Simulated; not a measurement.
C8F: single-point calculation

The run: single-point calculation of C8F (slab, 9 atoms in the cell). Method and program: DFT, PBE, dispersion d3bj, plane waves, PAW, no spin polarisation.

The structure derives from an entry of the Crystallography Open Database.

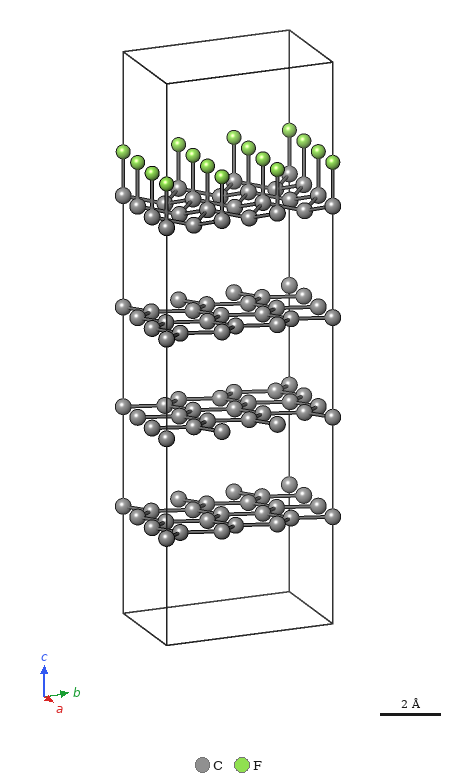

Fig. 1: The input geometry (ball-and-stick view of the 3 × 3 repeat of the cell, with the vacuum cut short, seen slightly off an axis). An atom can appear more than once, as a periodic image. Near neighbours in the periodic cell (some may lie outside the picture): C has 3 C at 1.42 to 1.46 Å; C has 3 C at 1.46 Å and 1 F at 1.48 Å; F has 1 C at 1.48 Å.

Input file
```yaml
crystal:
  lattice:
    - [2.464979667, 0.0, 0.0]
    - [-1.2324898335, 2.1347350114, 0.0]
    - [0.0, 0.0, 29.1076495408]
  atoms:
    - { symbol: C, position: [0.0, 0.0, 0.2920194646] }
    - { symbol: C, position: [0.6666666667, 0.3333333333, 0.2920194566] }
    - { symbol: C, position: [0.0, 0.0, 0.4077696707] }
    - { symbol: C, position: [0.3333333333, 0.6666666667, 0.4077696627] }
    - { symbol: C, position: [0.0, 0.0, 0.5234154694] }
    - { symbol: C, position: [0.6666666667, 0.3333333333, 0.5234498298] }
    - { symbol: C, position: [0.0, 0.0, 0.6528686932] }
    - { symbol: C, position: [0.3333333333, 0.6666666667, 0.6419676701] }
    - { symbol: F, position: [0.0, 0.0, 0.7036820076] }
basis:
  ecutwfc: "40.4 Ry"
kpoints:
  mp_grid: { grid: [6, 6, 1] }
hamiltonian:
  xc: pbe
  dispersion: d3bj
scf:
  occupations: { method: gaussian, width: 0.1 }
output:
  forces: true
  eigenvalues: true
efield:
  axis: 3
  dipole_correction: true
  ramp_width: 0.04
```

Run as:
```bash
dft run input.yaml --threads 2 --pin off --max-ram 5120MiB --backend cpu --events-out ev --progress --plain --runs-dir out
```

Log
```
Engine: dft, aarch64-unknown-linux-gnu
Pseudopotentials: kind: paw
Pseudopotential: C, paw, valence charge 4, recommended cutoff 420 eV (normal), C.paw
Pseudopotential: F, paw, valence charge 7, recommended cutoff 420 eV (normal), F.paw
Functional definition: PBE
  parameter kappa = 0.804
  parameter beta = 0.06672455060314922
  exchange = pbe_x(kappa = kappa, mu = beta*pi^2/3)
  correlation = pbe_c(beta = beta)
Crystal: 9 atoms, lattice volume = 153.167 Å³
Basis set: ecut = 549.6700021689576 eV, 4539 PW (Γ), exchange–correlation on 40×40×450 points (8 copies of the dense FFT grid, shifted against one another)
Bands: 29, of which v1, the nominal top of the filled ones, is band 20 counted from 1 (19 counted from 0)
Symmetry: 6 space group operations
Space group: P3m1 (ITA 156), of the structure as read, at distance tolerance 5.4e-5 Å
k-points: 7 of 36 (time reversal used)
Non-local potential: C, projectors of the file, l = 0: 2, l = 1: 2, l = 2: 1
Non-local potential: F, projectors of the file, l = 0: 2, l = 1: 2, l = 2: 1
PAW form: soft (Blöchl's): semilocal exchange-correlation on the pseudo side does not see the compensation charge
PAW one-centre angular grid: C, 110 points (default); XC on 64 Gauss nodes
PAW one-centre angular grid: F, 110 points (default); XC on 64 Gauss nodes
Initial density: superposition of atomic densities (neutral atoms: chi_scale 0, normalization atom), corrected by the library's trained network
Initial wavefunctions: pseudopotential atomic-orbital guess
Functional: x = pbe(κ = 0.804, μ = 0.2195149727645171), c = pbe(β = 0.06672455060314922)
SCF iter   1: F=—  HF=-2813.653769 eV  |F-HF|=—  |Δ(HF+E_count)|=         —  Δρ=6.48e-3  dr2=1.74e-1  ethr=1.77e-3  p=-0.143 e·Å  D=-1.69e-1 V/Å  ΔV_dip=4.93 eV  dr2_dipole=1.73e-3  V_vac-E_F(+/−)=9.43/4.50 eV  ⟨swp⟩=9.4  Hψ=1251  notcnv=0  defer=2
efield: sawtooth ramp at fractional position 0.9779 (placed from the atoms, in the widest stretch of the axis that holds none; the zero of the levels goes with the place), width 0.0400; the density the first Hamiltonian is built on has a dipole p = -0.143 e·Å; the dipole correction subtracts the counter field D = -1.69e-1 V/Å, which shifts the + side's vacuum level by +4.93 eV against the − side's; the planar-averaged density in the ramp window peaks in size at 2.3e-5 e/Å³
preconditioner: auto → LDOS  [metal: Δε(μ)=0.060 eV  Ē_g=15.702 eV  σ=0.100 eV  W_gap=0.32  n_scr=20 (ndim 8)  ℏωp=18.7 eV  f_vac=0.485  D(μ)=2.18/eV (n_scr^D=14)  β→1.0]
SCF iter   2: F=—  HF=-2813.642634 eV  |F-HF|=—  |Δ(HF+E_count)|=   1.11e-2  Δρ=3.98e-3  dr2=9.05e-2  ethr=4.45e-4  p=-0.107 e·Å  D=-1.26e-1 V/Å  ΔV_dip=3.67 eV  dr2_dipole=4.11e-2  V_vac-E_F(+/−)=7.98/4.30 eV  ⟨swp⟩=3.1  Hψ=400  notcnv=0  defer=16
SCF iter   3: F=—  HF=-2813.626202 eV  |F-HF|=—  |Δ(HF+E_count)|=   1.64e-2  Δρ=1.33e-3  dr2=3.02e-2  ethr=2.32e-4  p=-0.126 e·Å  D=-1.48e-1 V/Å  ΔV_dip=4.32 eV  dr2_dipole=1.34e-2  V_vac-E_F(+/−)=8.63/4.31 eV  ⟨swp⟩=2.1  Hψ=306  notcnv=0  defer=16
SCF iter   4: F=—  HF=-2813.626304 eV  |F-HF|=—  |Δ(HF+E_count)|=   1.02e-4  Δρ=1.53e-3  dr2=5.00e-2  ethr=7.74e-5  p=-0.128 e·Å  D=-1.52e-1 V/Å  ΔV_dip=4.41 eV  dr2_dipole=2.76e-2  V_vac-E_F(+/−)=8.67/4.26 eV  ⟨swp⟩=1.7  Hψ=255  notcnv=0  defer=16
SCF iter   5: F=—  HF=-2813.625492 eV  |F-HF|=—  |Δ(HF+E_count)|=   8.12e-4  Δρ=1.83e-4  dr2=2.01e-4  ethr=7.74e-5  p=-0.127 e·Å  D=-1.50e-1 V/Å  ΔV_dip=4.37 eV  dr2_dipole=3.36e-5  V_vac-E_F(+/−)=8.64/4.27 eV  ⟨swp⟩=1.0  Hψ=206  notcnv=0  defer=15
SCF iter   6: F=—  HF=-2813.625513 eV  |F-HF|=—  |Δ(HF+E_count)|=   2.11e-5  Δρ=1.28e-4  dr2=2.96e-4  ethr=5.15e-7  p=-0.128 e·Å  D=-1.51e-1 V/Å  ΔV_dip=4.39 eV  dr2_dipole=1.62e-4  V_vac-E_F(+/−)=8.66/4.27 eV  ⟨swp⟩=2.0  Hψ=279  notcnv=0  defer=14
SCF iter   7: F=—  HF=-2813.625511 eV  |F-HF|=—  |Δ(HF+E_count)|=   1.83e-6  Δρ=6.17e-5  dr2=9.72e-5  ethr=5.15e-7  p=-0.128 e·Å  D=-1.51e-1 V/Å  ΔV_dip=4.39 eV  dr2_dipole=5.19e-5  V_vac-E_F(+/−)=8.66/4.27 eV  ⟨swp⟩=1.0  Hψ=184  notcnv=0  defer=14
SCF iter   8: F=—  HF=-2813.625515 eV  |F-HF|=—  |Δ(HF+E_count)|=   3.93e-6  Δρ=2.54e-5  dr2=4.15e-6  ethr=2.49e-7  p=-0.128 e·Å  D=-1.51e-1 V/Å  ΔV_dip=4.39 eV  dr2_dipole=1.77e-6  V_vac-E_F(+/−)=8.66/4.27 eV  ⟨swp⟩=1.0  Hψ=186  notcnv=0  defer=14
SCF iter   9: F=—  HF=-2813.625515 eV  |F-HF|=—  |Δ(HF+E_count)|=   7.03e-8  Δρ=7.73e-6  dr2=9.31e-7  ethr=1.06e-8  p=-0.128 e·Å  D=-1.51e-1 V/Å  ΔV_dip=4.39 eV  dr2_dipole=3.94e-7  V_vac-E_F(+/−)=8.66/4.27 eV  ⟨swp⟩=1.6  Hψ=240  notcnv=0  defer=14
SCF iter  10: F=-2813.625515 eV  HF=-2813.625515 eV  |F-HF|=8.92e-8  |Δ(HF+E_count)|=   1.36e-7  Δρ=2.38e-6  dr2=6.62e-8  ethr=2.56e-10  p=-0.128 e·Å  D=-1.51e-1 V/Å  ΔV_dip=4.39 eV  dr2_dipole=3.82e-8  V_vac-E_F(+/−)=8.66/4.27 eV  ⟨swp⟩=16.6  Hψ=1250  notcnv=0
SCF 1 converged in 10 iterations: F = -2813.625515 eV  dr2 = 6.62e-8
  greatest PAW one-centre occupation: 0.939 electrons in one spin orbital (limit 2), on the F atom at site 8 (counted from 0), in its partial waves of l = 0
```

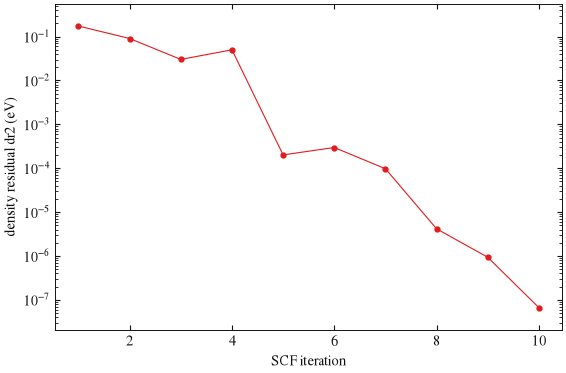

Fig. 2: Convergence of the self-consistent field: density residual dr2 against the SCF iteration. The residual falls almost steadily, with no more than small rises.

```
SCF converged after 10 iterations
Free energy (F): -2813.625515 eV
Harris-Foulkes:  -2813.625515 eV  (|F-HF|=8.92e-8)
Internal energy: -2813.608611 eV  (E = F + TS)
E sigma→0 (E₀):  -2813.617063 eV
Entropy (-TS):   -0.016904 eV (-1.878 meV/atom)
Fermi energy:    0.095191 eV
Dipole field:    D = -0.151037 V/Å  (p = -0.127846 e·Å, saw-weighted, corrected)
Work function:   Φ+ = 8.6607 eV   Φ− = 4.2644 eV
Levels:          The Fermi level and band energies are counted from a zero that moves with the ramp; work functions are not
--- Per-component energies (eV) ---
  E_band       = -346.585332
  E_kinetic    = 933.845562
  E_local      = -31316.609850  (includes V_loc(G=0)·N_el)
  E_nonlocal   = 292.474697
  E_hartree    = 15219.335221
  E_xc         = -463.310551
  E_vxc        = -577.230070  (∫ρ·V_xc dr)
  E_paw        = -994.778261  (= ΣΔE_a)
  E_vpaw       = -119.834941  (= ΣTr[D̂ρ^β])
  E_aug_tail   = 0.000488  (compensation charges beyond the density's cutoff)
  E_efield     = 0.009655  (sawtooth field / dipole correction)
  E_vefield    = 2.106321  (∫n·V_field dr)
  E_ewald      = 13516.564585
  E_disp       = -1.140155  (pairwise vdW)
  E_smearing   = -0.016904  (= −TS)
  E_closure    = 0.000000  (closes the sum)
  Σ components = -2813.625515   (vs F -2813.625515, Δ=0.00e0)
--- Forces (eV/Å), atoms counted from 1 ---
  atom   1  C      0.00000000     0.00000000     0.03559829
  atom   2  C      0.00000000    -0.00000000    -0.01720706
  atom   3  C      0.00000000    -0.00000000     0.00038367
  atom   4  C      0.00000000     0.00000000    -0.00055219
  atom   5  C      0.00000000     0.00000000    -0.02517289
  atom   6  C      0.00000000    -0.00000000     0.00074831
  atom   7  C     -0.00000000    -0.00000000     0.04373890
  atom   8  C      0.00000000     0.00000000    -0.01730047
  atom   9  F      0.00000000     0.00000000    -0.02025265
  max |Σ_I F_I| component: 1.61e-5 eV/Å
--- Band table (eV; the first three rows and the last of 7) ---
  k-point 0: bands = ["-24.0987", "-19.5126", "-19.4156", "-19.3049", "-18.0703", "-8.2383", "-8.0028", "-7.4588", "-6.7848", "-2.9383", "-2.9383", "-2.9265", "-2.9265", "-2.9100", "-2.9100", "-2.7842", "-2.7842", "-1.4557", "-0.3747", "-0.3747", "3.6738", "4.9850", "5.4735", "6.6646", "7.6203", "8.4344", "8.4344", "8.4521", "8.4521"]
  k-point 1: bands = ["-23.7753", "-18.8541", "-18.7612", "-18.6547", "-17.5245", "-7.6337", "-7.3205", "-6.7093", "-6.0353", "-5.2384", "-5.2201", "-5.1886", "-5.1454", "-4.0749", "-4.0615", "-4.0380", "-3.7129", "-1.7240", "-0.7301", "-0.7028", "4.5575", "5.8174", "6.3367", "7.4320", "8.3012", "8.4100", "8.4967", "8.5500", "8.7243"]
  k-point 2: bands = ["-23.0626", "-16.9119", "-16.8311", "-16.7365", "-15.8931", "-9.5664", "-9.5267", "-9.4723", "-9.2844", "-6.4320", "-5.6957", "-5.6800", "-5.6526", "-5.1755", "-5.0733", "-4.5190", "-3.9150", "-3.6300", "-1.1907", "0.0081", "4.7247", "5.0173", "5.3494", "7.1758", "7.3561", "7.7074", "7.8010", "7.8970", "8.3232"]
  k-point 6: bands = ["-22.4874", "-12.5512", "-12.4981", "-12.4917", "-12.4817", "-12.4754", "-12.4190", "-12.1713", "-11.8649", "-10.4680", "-10.4488", "-10.4443", "-9.9255", "-5.3077", "-3.6429", "-3.2257", "-0.3443", "0.0911", "0.0945", "0.1062", "0.1188", "0.5887", "0.9495", "6.9264", "10.5114", "10.5305", "11.0425", "11.0693", "12.5824"]
```

Key numbers

| quantity | value |
| --- | --- |
| outcome | converged |
| electrons treated | 39 |
| free energy | −2813.6255 eV |
| Fermi energy | 0.095 eV |
| gap on the k-point mesh | none (metallic) |
| largest force (length of the vector) | 0.044 eV/Å |
| hardware | 2 threads of Arm Neoverse V2, 24 GiB of memory available, shared host |
| wall time | 2.1 s (CPU time 3.9 s) |
| peak memory | 0.38 GiB |

Remarks

Settings chosen away from the usual ones: kpoints.mp_grid.grid set to [6, 6, 1] (from [12, 12, 1]); basis.ecutwfc set to 40.4 Ry (from 420). These settings are looser than, or depart from, a standard set-up, so the numbers are not reference values for this system. The cell holds an odd number of electrons but the run has no spin polarisation, so a band is left half filled.
